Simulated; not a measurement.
**Quasiparticle gap of Bi2S3 (Bismuthinite)**

Aim: the quasiparticle gap of Bi2S3 (Bismuthinite), starting from HSE06.

Method: HSE06, then G0W0 on it, plane waves, PAW.

**The experiments to reproduce.**

- Gap 1.3 eV: band gap, approximate experimental value from earlier reports; bulk crystal (pristine material, literature) (quoted in “Thermoelectric Performance of n-Type Magnetic Element Doped Bi2S3”, 2022, pmc:9096796).

Most raw output is cut from this account.

In doubt: masses and optical values from hybrid runs of this build are listed as unsure (step 3), which bears on the screening that GW takes from such a start.

**1. Set-up**

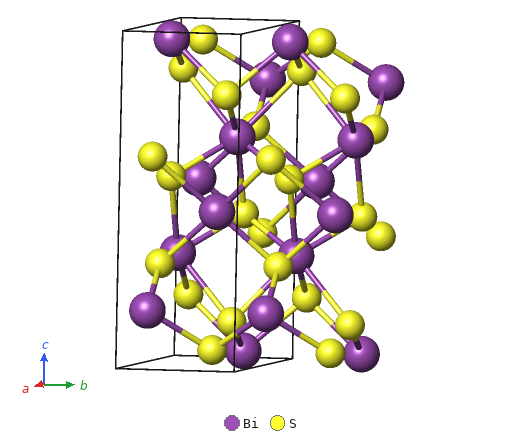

The starting structure, seen slightly off an axis (bismuth purple, sulfur yellow). 1×2×1 cells are drawn.

The cell and positions come from the Crystallography Open Database and are kept as given unless a step says otherwise. Spin-orbit coupling is left out unless a step names it. The default PAW set here is soft_2. Its files were made with PBE.

**2. The starting point: HSE06**

The screened hybrid is the usual rung above semilocal functionals: a quarter of exact exchange, cut off beyond a few ångström.

This step: DFT, HSE06, plane waves, PAW.

File input.yaml:

```yaml
crystal:
  lattice:
    - [11.316, 0.0, 0.0]
    - [0.0, 3.9709, 0.0]
    - [0.0, 0.0, 11.178]
  atoms:
    - { symbol: Bi, position: [0.48339, 0.25, 0.32581] }
    - { symbol: Bi, position: [0.01661, 0.75, 0.82581] }
    - { symbol: Bi, position: [0.98339, 0.25, 0.17419] }
    - { symbol: Bi, position: [0.51661, 0.75, 0.67419] }
    - { symbol: Bi, position: [0.34069, 0.75, 0.03429] }
    - { symbol: Bi, position: [0.15931, 0.25, 0.53429] }
    - { symbol: Bi, position: [0.84069, 0.75, 0.46571] }
    - { symbol: Bi, position: [0.65931, 0.25, 0.96571] }
    - { symbol: S, position: [0.2854, 0.25, 0.1941] }
    - { symbol: S, position: [0.2146, 0.75, 0.6941] }
    - { symbol: S, position: [0.7854, 0.25, 0.3059] }
    - { symbol: S, position: [0.7146, 0.75, 0.8059] }
    - { symbol: S, position: [0.55, 0.75, 0.1284] }
    - { symbol: S, position: [0.95, 0.25, 0.6284] }
    - { symbol: S, position: [0.05, 0.75, 0.3716] }
    - { symbol: S, position: [0.45, 0.25, 0.8716] }
    - { symbol: S, position: [0.3756, 0.75, 0.4423] }
    - { symbol: S, position: [0.1244, 0.25, 0.9423] }
    - { symbol: S, position: [0.8756, 0.75, 0.0577] }
    - { symbol: S, position: [0.6244, 0.25, 0.5577] }
kpoints:
  mp_grid: { grid: [2, 4, 2] }
  band_path:
    path:
      - [0.0, 0.0, 0.0]
      - [0.5, 0.0, 0.0]
      - [0.5, 0.5, 0.0]
      - [0.0, 0.5, 0.0]
      - [0.0, 0.0, 0.5]
      - [0.5, 0.0, 0.5]
      - [0.5, 0.5, 0.5]
      - [0.0, 0.5, 0.5]
      - [0.35, 0.0, 0.0]
      - [0.0, 0.0, 0.15]
      - [0.0, 0.0, 0.2]
    npoints: 1
hamiltonian:
  xc: hse06
scf:
  occupations: { method: fixed }
  n_extra_bands: 10
output:
  eigenvalues: true
```

On the command line:

```console
$ dft run input.yaml --threads 16 --pin off --max-ram 82944MiB --backend cuda --events-out ev --progress --plain --runs-dir out --devices 1 --max-vram 78GiB
```

Wall time 33 s (1 × NVIDIA GB200 (shared by 2 runs) with 16 threads of Arm Neoverse V2, shared host); peak memory 3.4 GiB; 5 min of CPU time.

Numbers from this step:

- gap: 2.046 eV
- valence top at: k = (0.350, 0.000, 0.000)
- conduction bottom at: k = (0.000, 0.000, 0.150)
- least direct gap: 2.074 eV
- exact-exchange fraction: 0.25

The gap is indirect, with the least direct gap 0.03 eV higher.

**3. One-shot GW**

Now the one-shot GW correction: screening in the RPA, then the self-energy of the levels asked for. This step takes hard PAW files.

This step: G0W0 on HSE06, plane waves, PAW.

Edit input.yaml of step 2 so:

```diff
@@ -28,22 +28,12 @@
   mp_grid: { grid: [2, 4, 2] }
-  band_path:
-    path:
-      - [0.0, 0.0, 0.0]
-      - [0.5, 0.0, 0.0]
-      - [0.5, 0.5, 0.0]
-      - [0.0, 0.5, 0.0]
-      - [0.0, 0.0, 0.5]
-      - [0.5, 0.0, 0.5]
-      - [0.5, 0.5, 0.5]
-      - [0.0, 0.5, 0.5]
-      - [0.35, 0.0, 0.0]
-      - [0.0, 0.0, 0.15]
-      - [0.0, 0.0, 0.2]
-    npoints: 1
 hamiltonian:
   xc: hse06
+  pseudopotentials: { kind: paw, source: dft }
 scf:
   occupations: { method: fixed }
-  n_extra_bands: 10
-output:
-  eigenvalues: true
+gw:
+  n_empty_bands: 1499
+  ecut_chi: 120.0
+  qp_bands: [v4, c4]
+  qp_kpoints: band_edges
+  screening: { model: contour_deformation }
```

Run time: 9.7 min. Hardware: 1 × NVIDIA GB200 (shared by 2 runs) with 16 threads; peak memory 12 GiB.

Numbers from this step:

```
bands summed                                 : 1627
RPA ε∞ on this mesh (eigenvalues)            : 7.662, 9.969, 9.976
plane waves in the screening matrix          : 1525
q-points in the mesh                         : 16
G0W0 gap on the mesh                         : 2.063 eV
k of the valence top                         : -0.5, 0, 0
k of the conduction bottom                   : 0, 0, 0
starting gap on the mesh                     : 2.079 eV
Z at the valence top                         : 0.7652
Z at the conduction bottom                   : 0.8039
least direct G0W0 gap on the computed points : 2.144 eV
```

The gap on the mesh goes from 2.08 eV to 2.06 eV, a correction of −0.02 eV. Between the two edge states, bare exchange in place of the xc potential would open the gap by 4.73 eV, and correlation takes back 4.75 eV. The start differs from the 2.05 eV found before because this mesh misses an edge (the files differ too).

Limits: finite bands, cutoff and mesh; no spin-orbit coupling; coarse k mesh. v1 is the top filled band, c1 the lowest empty one. Levels before and after the correction, in eV, zero at the valence-band top of each column:

```csv
,conduction bottom,valence top
HSE06,2.08,0.00
G0W0,2.06,0.00
```

```
                  level  occupation  energy (eV)
HSE06              Γ v3           2       -0.192
HSE06              Γ v2           2       -0.148
HSE06              Γ v1           2       -0.071
HSE06              Γ c1           0        2.079
HSE06              Γ c2           0        2.486
HSE06              Γ c3           0        2.593
HSE06     (-0.5 0 0) v3           2       -0.245
HSE06  (-0.5 0 0) v2-v1           2        0.000
HSE06  (-0.5 0 0) c1-c2           0        2.503
HSE06     (-0.5 0 0) c3           0        2.660
 G0W0              Γ v3           2       -0.187
 G0W0              Γ v2           2       -0.140
 G0W0              Γ v1           2       -0.080
 G0W0              Γ c1           0        2.063
 G0W0              Γ c2           0        2.528
 G0W0              Γ c3           0        2.634
 G0W0     (-0.5 0 0) v3           2       -0.240
 G0W0  (-0.5 0 0) v2-v1           2        0.000
 G0W0  (-0.5 0 0) c1-c2           0        2.550
 G0W0     (-0.5 0 0) c3           0        2.688
```

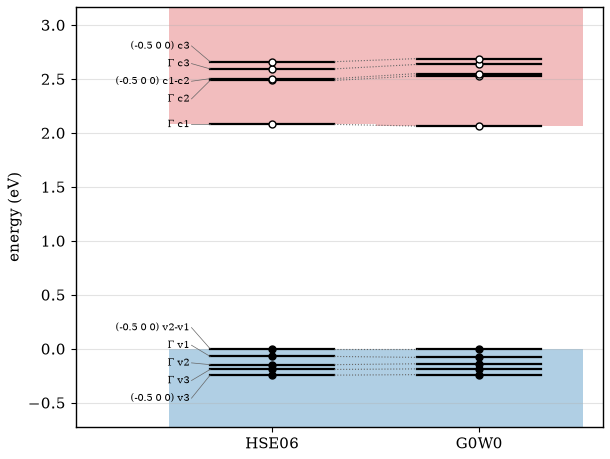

Levels before and after the correction. Shaded: valence and conduction bands. Filled marks are occupied levels, open marks empty ones.

Mean over the mesh in bins of 0.25 1/Å. Table of static inverse dielectric function, diagonal by length of q+G:

| length of q+G (Å⁻¹) | static inverse dielectric function, diagonal |
| --- | --- |
| 0.28 | 0.140 |
| 0.51 | 0.193 |
| 0.75 | 0.261 |
| 0.99 | 0.337 |
| 1.25 | 0.419 |
| 1.50 | 0.496 |
| 1.75 | 0.566 |
| 2.01 | 0.630 |
| 2.25 | 0.682 |
| 2.50 | 0.730 |
| 2.76 | 0.769 |
| 3.01 | 0.803 |
| 3.25 | 0.832 |
| 3.50 | 0.858 |
| 3.75 | 0.881 |
| 4.00 | 0.903 |
| 4.25 | 0.921 |
| 4.50 | 0.935 |
| 4.75 | 0.948 |
| 5.00 | 0.958 |
| 5.25 | 0.966 |
| 5.50 | 0.973 |

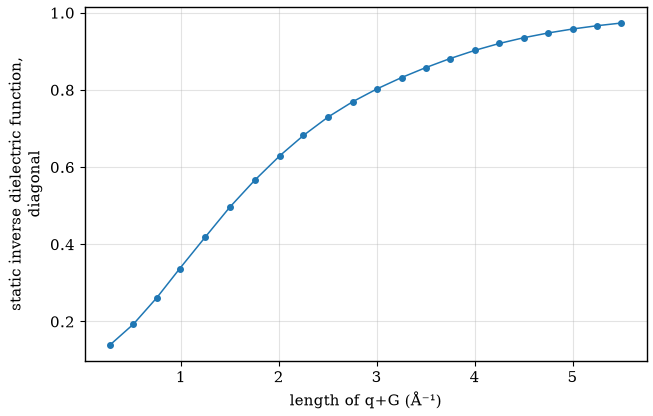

Static inverse dielectric function, diagonal against length of q+G.

How the two edges are built up, in eV (the quasiparticle level is the starting level plus Σx plus Σc less Vxc):

| run | edge | start | Σx | Σc | Vxc | Z | QP |
| --- | --- | --- | --- | --- | --- | --- | --- |
| G0W0 | valence top | 8.00 | -17.46 | 1.52 | -15.90 | 0.77 | 7.96 |
| G0W0 | conduction bottom | 10.08 | -9.22 | -3.23 | -12.39 | 0.80 | 10.03 |

For a hybrid start, Vxc holds its share of exact exchange.

The mesh misses an edge: the HSE06 gap is 2.08 eV on it and 2.05 eV over the chosen points and its own mesh together. Taking the shift of −0.02 eV as rigid gives 2.03 eV for the zone.

**4. Results**

```
HSE06 gap                            : 2.05 eV, indirect (only 28 meV under the direct gap)
G0W0 gap on the mesh                 : 2.06 eV, from k = (-0.500, 0.000, 0.000) to k = Γ
G0W0 gap over the zone (rigid shift) : 2.03 eV
GW settings                          : 2×4×2 mesh, 1499 empty bands, screening to 120 eV, hard PAW files
known limits                         : not at the basis limit; no spin-orbit coupling; coarse k mesh
```

**Reading.** The correction moves the gap on the mesh from 2.08 eV to 2.06 eV (−0.02 eV): the valence edge shifts by −0.04 eV and the conduction edge by −0.06 eV on the run's own scale. Z is 0.77 and 0.80 at the edges, as usual for well-defined quasiparticles. The GW step took 9.7 min, about 18 times the 33 s of the HSE06 step. Bands and cutoff are finite, so the gap is not at the basis limit. The miss can reach some tenths of an eV and take either sign; the mesh is an error of its own. Against experiment, by G0W0@HSE06: the gap of 2.03 eV lies +0.73 eV from the measured 1.3 eV (kind not stated, quoted 2022). The calculation has static nuclei and no excitons; a measured gap holds zero-point and thermal motion, which mostly lowers it. A miss this large is more than these effects usually give: tightly bound excitons can cover part of it, absorption edges can read low, one-shot GW can overshoot, and the runs shown don't tell these apart. With atoms this heavy the missing spin-orbit coupling can matter too. The 2×4×2 mesh is coarse for this cell (its supercell is 16 Å along the shortest edge). The RPA ε∞ on it, from the HSE06 start, is 7.66, 9.97 and 9.98; such meshes misread the long-range screening, most where the gap is narrow. Where an edge is built on 6p states of lead, bismuth or thallium, scalar-relativistic gaps usually stand too wide, by a few tenths to over one eV.

[Paths, hosts, dates, memory and timing lines, banners, echoed tables and standing remarks are left out of the program output.]

[Logs are printed without paths, hosts, clocks, repeated set-up lines and the standing remarks that a program may print on its own settings, such as how far it seeks lower states.]

[Runs of the session that timed out or met a known fault of the program may be left out.]

[Cells called generated may have been cut or substituted from an entry of the Crystallography Open Database or the Materials Project.]

[Hosts, paths, dates, database ids (printed as entryN), source tags and the programs' standing remarks are cut or masked in the printed files.]
